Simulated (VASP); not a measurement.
# LiF (Griceite): F into a neighbouring F vacancy

How hard is this move in LiF (Griceite): F into a neighbouring F vacancy? Both ends are relaxed first, then a band of images between them. The start is a cell from a database of measured crystal structures.

Program: VASP 6.6.1. Level of theory: PBEsol; plane waves and PAW (F, Li). Results are calculated unless marked as measured.

## (1) The host crystal

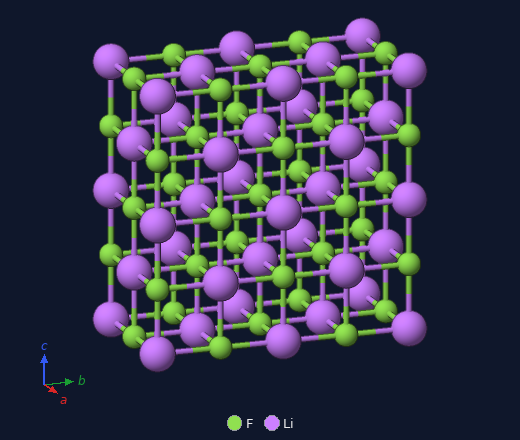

Start, viewed slightly off an axis; fluorine green, lithium purple. 1×2×2 cells are drawn. This picture shows the conventional cell, with its axes. Some periodic images of atoms are drawn too.

Structure file:

```
F Li
1.0
     0.00000    2.01400    2.01400
     2.01400    0.00000    2.01400
     2.01400    2.01400    0.00000
F Li
1 1
Direct
  0.50000 0.50000 0.50000
  0.00000 0.00000 0.00000
```

## (2) Relax the host

The later steps need the crystal at this functional's own lattice; a raised cutoff keeps the stress reliable while the cell changes.

Contents of INCAR:

```
SYSTEM = LiF
PREC = Accurate
ENCUT = 520
EDIFF = 1E-06
NELM = 120
ISMEAR = 0
SIGMA = 0.1
LREAL = .FALSE.
ALGO = Normal
GGA = PS
NBANDS = 10
LORBIT = 11
LWAVE = .FALSE.
LCHARG = .FALSE.
KPAR = 6
IBRION = 2
NSW = 40
ISIF = 3
EDIFFG = -0.02
POTIM = 0.4
```

Contents of POSCAR:

```
LiF
1.0
    0.0000000000      2.0140000000      2.0140000000
    2.0140000000      0.0000000000      2.0140000000
    2.0140000000      2.0140000000      0.0000000000
F Li
1 1
Direct
    0.5000000000      0.5000000000      0.5000000000
    0.0000000000      0.0000000000      0.0000000000
```

Contents of KPOINTS:

```
Automatic mesh
0
Gamma
8 8 8
0 0 0
```

PAW data sets: F and Li (PBE family, release 64).

Command:

```console
$ mpirun -np 6 vasp_std
```

Log:

```text
[banner, memory and clock lines left out]
running    6 mpi-ranks, on    1 nodes
 distrk:  each k-point on    1 cores,    6 groups
 distr:  one band on    1 cores,    1 groups

 POSCAR found type information on POSCAR F Li
 POSCAR found :  2 types and       2 ions
|                                                                             |
|           W    W    AA    RRRRR   N    N  II  N    N   GGGG   !!!           |
|           W    W   A  A   R    R  NN   N  II  NN   N  G    G  !!!           |
|           W    W  A    A  R    R  N N  N  II  N N  N  G       !!!           |
|           W WW W  AAAAAA  RRRRR   N  N N  II  N  N N  G  GGG   !            |
|           WW  WW  A    A  R   R   N   NN  II  N   NN  G    G                |
|           W    W  A    A  R    R  N    N  II  N    N   GGGG   !!!           |
|                                                                             |
|     For optimal performance we recommend to set                             |
|       NCORE = 2 up to number-of-cores-per-socket                            |
|     NCORE specifies how many cores store one orbital (NPAR=cpu/NCORE).      |
|     This setting can greatly improve the performance of VASP for DFT.       |
|     The default, NCORE=1 might be grossly inefficient on modern             |
|     multi-core architectures or massively parallel machines. Do your        |
|     Unfortunately you need to use the default for GW and RPA                |
|     calculations (for HF NCORE is supported but not extensively tested      |
|     yet).                                                                   |
|                                                                             |

|                                                                             |
|               ----> ADVICE to this user running VASP <----                  |
|                                                                             |
|     You enforced a specific xc type in the INCAR file but a different       |
|     [... a line on the potential file left out ...]
|     I HOPE YOU KNOW WHAT YOU ARE DOING!                                     |
|                                                                             |

 LDA part: xc-table for (Slater+PW92), standard interpolation
 POSCAR, INCAR and KPOINTS ok, starting setup
 FFT: planning ... GRIDC
 FFT: planning ... GRID_SOFT
 FFT: planning ... GRID
 WAVECAR not read
 entering main loop
       N       E                     dE             d eps       ncg     rms          rms(c)
DAV:   1     0.177975817346E+02    0.17798E+02   -0.48477E+03   604   0.728E+02
DAV:   2    -0.978013192294E+01   -0.27578E+02   -0.27256E+02   670   0.152E+02
DAV:   3    -0.102322073820E+02   -0.45208E+00   -0.45193E+00   666   0.177E+01
DAV:   4    -0.102332412461E+02   -0.10339E-02   -0.10338E-02   652   0.921E-01
DAV:   5    -0.102332442514E+02   -0.30053E-05   -0.30053E-05   654   0.446E-02    0.388E+00
DAV:   6    -0.983328790752E+01    0.39996E+00   -0.22241E+00   630   0.100E+01    0.133E+00
DAV:   7    -0.983458689995E+01   -0.12990E-02   -0.15438E-02   620   0.105E+00    0.805E-01
DAV:   8    -0.983855165635E+01   -0.39648E-02   -0.93649E-03   616   0.119E+00    0.962E-02
DAV:   9    -0.983852313762E+01    0.28519E-04   -0.39168E-04   684   0.145E-01    0.352E-02
DAV:  10    -0.983857435740E+01   -0.51220E-04   -0.46741E-05   640   0.599E-02    0.375E-03
DAV:  11    -0.983857438145E+01   -0.24054E-07   -0.36118E-07   534   0.576E-03
   1 F= -.98385744E+01 E0= -.98385744E+01  d E =-.983857E+01
 curvature:   0.00 expect dE= 0.000E+00 dE for cont linesearch  0.000E+00
 trial: gam= 0.00000 g(F)=  0.573E-68 g(S)=  0.682E-03 ort = 0.000E+00 (trialstep = 0.100E+01)
 search vector abs. value=  0.682E-03
 bond charge predicted
       N       E                     dE             d eps       ncg     rms          rms(c)
DAV:   1    -0.984270028383E+01   -0.41259E-02   -0.68867E-02   616   0.233E+00    0.487E-01
DAV:   2    -0.983916254612E+01    0.35377E-02   -0.21452E-02   636   0.102E+00    0.514E-02
DAV:   3    -0.983911823972E+01    0.44306E-04   -0.10314E-04   630   0.105E-01    0.301E-02
DAV:   4    -0.983909729774E+01    0.20942E-04   -0.19536E-05   642   0.443E-02    0.401E-03
DAV:   5    -0.983909768696E+01   -0.38921E-06   -0.61126E-07   376   0.531E-03
   2 F= -.98390977E+01 E0= -.98390977E+01  d E =-.523306E-03
[...]
3 F= -.98391711E+01 E0= -.98391711E+01  d E =-.596731E-03
 curvature:  -0.35 expect dE=-0.475E-04 dE for cont linesearch -0.475E-04
 ZBRENT: interpolating
 opt :   2.2649  next Energy=    -9.839327 (dE=-0.753E-03)
 bond charge predicted
       N       E                     dE             d eps       ncg     rms          rms(c)
DAV:   1    -0.984310022170E+01   -0.39301E-02   -0.72266E-02   596   0.239E+00    0.497E-01
DAV:   2    -0.983940307993E+01    0.36971E-02   -0.22082E-02   602   0.104E+00    0.528E-02
DAV:   3    -0.983935916183E+01    0.43918E-04   -0.10005E-04   600   0.105E-01    0.303E-02
DAV:   4    -0.983933439297E+01    0.24769E-04   -0.20108E-05   622   0.451E-02    0.398E-03
DAV:   5    -0.983933404979E+01    0.34319E-06   -0.60162E-07   328   0.524E-03
   4 F= -.98393340E+01 E0= -.98393340E+01  d E =-.759668E-03
 curvature:  -1.14 expect dE=-0.113E-06 dE for cont linesearch -0.113E-06
 trial: gam= 0.00000 g(F)=  0.387E-60 g(S)=  0.993E-07 ort =-0.823E-05 (trialstep = 0.125E+01)
 search vector abs. value=  0.994E-07
 reached required accuracy - stopping structural energy minimisation
```

Wall time 2.4 s (6 MPI ranks of Intel Xeon 6975P-C (Granite Rapids), shared host); peak memory 0.73 GiB; 11 s of CPU time.

Lines that name or quote the potential files are left out of all logs, and their timing lines are given in words.

From OUTCAR (step 2):

```text
ion  position               nearest neighbor table
   1  0.500  0.500  0.500-   2 2.01   2 2.01   2 2.01   2 2.01   2 2.01   2 2.01
   2  0.000  0.000  0.000-   1 2.01   1 2.01   1 2.01   1 2.01   1 2.01   1 2.01

  LATTYP: Found a face centered cubic cell.
 ALAT       =     4.0280000000

 Subroutine GETGRP returns: Found 48 space group operations
 (whereof 48 operations were pure point group operations)

The static configuration has the point symmetry O_h .

 Found     29 irreducible k-points:

   k-points           NKPTS =     29   k-points in BZ     NKDIM =     29   number of bands    NBANDS=     10

   dimension x,y,z NGX =    24 NGY =   24 NGZ =   24
   dimension x,y,z NGXF=    48 NGYF=   48 NGZF=   48

   ENCUT  =  520.0 eV  38.22 Ry    6.18 a.u.   5.30  5.30  5.30*2*pi/ulx,y,z

   NELECT =       8.0000    total number of electrons

 k-points in reciprocal lattice and weights: Automatic mesh
   0.00000000  0.00000000  0.00000000       0.002
   0.12500000  0.00000000  0.00000000       0.016
   0.25000000  0.00000000  0.00000000       0.016
   0.37500000  0.00000000  0.00000000       0.016
   0.50000000  0.00000000  0.00000000       0.008
   0.12500000  0.12500000  0.00000000       0.012
   0.25000000  0.12500000  0.00000000       0.047
   0.37500000  0.12500000  0.00000000       0.047
   0.50000000  0.12500000  0.00000000       0.047
[...]
-0.37500000  0.50000000  0.12500000       0.023
  -0.25000000  0.50000000  0.25000000       0.012

 average (electrostatic) potential at core
       1 -76.8955       2 -26.0266

 E-fermi :  -0.8331

 k-point     1 :       0.0000    0.0000    0.0000
  band No.  band energies     occupation
      1     -21.2738      2.00000
      2      -1.3219      2.00000
      3      -1.3219      2.00000
      4      -1.3219      2.00000
      5       7.7195      0.00000
      6      22.9207      0.00000
      7      22.9207      0.00000
      8      22.9218      0.00000
      9      22.9218      0.00000
    ...

 k-point     2 :       0.1250    0.0000    0.0000
  band No.  band energies     occupation
      1     -21.2037      2.00000
      2      -1.7737      2.00000
      3      -1.3589      2.00000
      4      -1.3589      2.00000
      5       8.1603      0.00000
      6      19.2193      0.00000
      7      21.1235      0.00000
      8      21.1235      0.00000
      9      24.3793      0.00000
    ...

 k-point     3 :       0.2500    0.0000    0.0000
  band No.  band energies     occupation
      1     -21.0295      2.00000
      2      -2.7418      2.00000
      3      -1.4455      2.00000
      4      -1.4455      2.00000
      5       8.9675      0.00000
      6      16.5468      0.00000
      7      19.2968      0.00000
      8      19.2968      0.00000
      9      25.8525      0.00000
    ...

  Total        0.0013098      0.0013098      0.0013098      0.0000000      0.0000000     -0.0000000
  in kB        0.1302911      0.1302911      0.1302911      0.0000000      0.0000000     -0.0000000
  external PRESSURE =       0.1302911 kB  Pullay stress =       0.0000000 kB

  energy-cutoff  :      520.00
  volume of cell :       16.11
      direct lattice vectors                 reciprocal lattice vectors
     0.000000000  2.004446277  2.004446277    -0.249445448  0.249445448  0.249445448
     2.004446277  0.000000000  2.004446277     0.249445448 -0.249445448  0.249445448
     2.004446277  2.004446277  0.000000000     0.249445448  0.249445448 -0.249445448

 POSITION                                       TOTAL-FORCE (eV/Angst)
 -----------------------------------------------------------------------------------
      2.00445      2.00445      2.00445        -0.000000     -0.000000      0.000000
      0.00000      0.00000      0.00000         0.000000      0.000000     -0.000000
 -----------------------------------------------------------------------------------
    total drift:                               -0.000000     -0.000000      0.000000

  FREE ENERGIE OF THE ION-ELECTRON SYSTEM (eV)
  ---------------------------------------------------
  free  energy   TOTEN  =        -9.8393340498 eV

  energy  without entropy=       -9.8393340498  energy(sigma->0) =       -9.83933405

 reached required accuracy - stopping structural energy minimisation

 total charge
# of ion       s       p       d       tot
------------------------------------------
    1        1.726   4.398   0.000   6.124
    2        0.091   0.197   0.000   0.288
--------------------------------------------------
tot          1.817   4.595   0.000   6.412

[... 3 further parts left out ...]
```

The gap is read on the k-mesh alone, so it is an upper bound where the band edges lie off the mesh. The PAW data sets were made with PBE, which is usual practice but a small mismatch for other functionals. The run keeps the 48 symmetry operations of its start, so it cannot find a distortion of lower symmetry.

Step by step:

```csv
step,energy less that of the first step (eV),largest force (eV/Å),pressure (GPa),volume (Å³)
1,0.0000,0.0000,-1.06,16.34
2,-0.0005,0.0000,-0.59,16.24
3,-0.0006,0.0000,0.49,16.00
4,-0.0008,0.0000,0.01,16.11
```

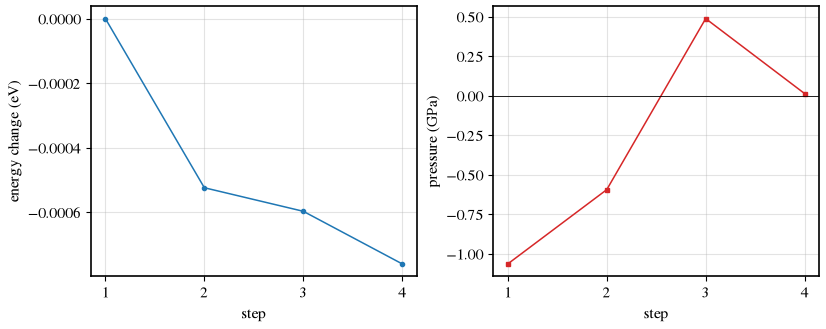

Energy and pressure along the relaxation.

```
conventional cell, symmetrised  before  after  change
                         a (Å)   4.028  4.009  -0.5 %
                         b (Å)   4.028  4.009  -0.5 %
                         c (Å)   4.028  4.009  -0.5 %
              volume (Å³/atom)    8.17   8.05  -1.4 %
```

Final coordinates:

```xyz
2
Lattice="0.0000 2.0044 2.0044 2.0044 0.0000 2.0044 2.0044 2.0044 0.0000" Properties=species:S:1:pos:R:3 pbc="T T T"
F     2.0044    2.0044    2.0044
Li    0.0000    0.0000    0.0000
```

Numbers from this step:

```yaml
electronic_steps: 26
electrons: 8
free_energy_toten: -9.839 eV
fermi_energy: -0.8331 eV
metallic: no
gap_on_the_k_mesh: 9.041 eV
least_direct_gap_on_the_k_mesh: 9.041 eV
```

The run ended after 4 ionic steps, 0.001 eV below its first step, once forces and stress met EDIFFG = -0.02.

(Continued in part 2 of 6.)

[Lines on the potential files, build, host, timing and source positions are cut from VASP's logs without a mark.]

[Logs are printed without paths, hosts, clocks, repeated set-up lines and the standing remarks that a program may print on its own settings, such as how far it seeks lower states.]

[Hosts, paths, dates, database ids (printed as entryN), source tags and the programs' standing remarks are cut or masked in the printed files.]

[Runs that stopped without an error message from VASP are left out.]
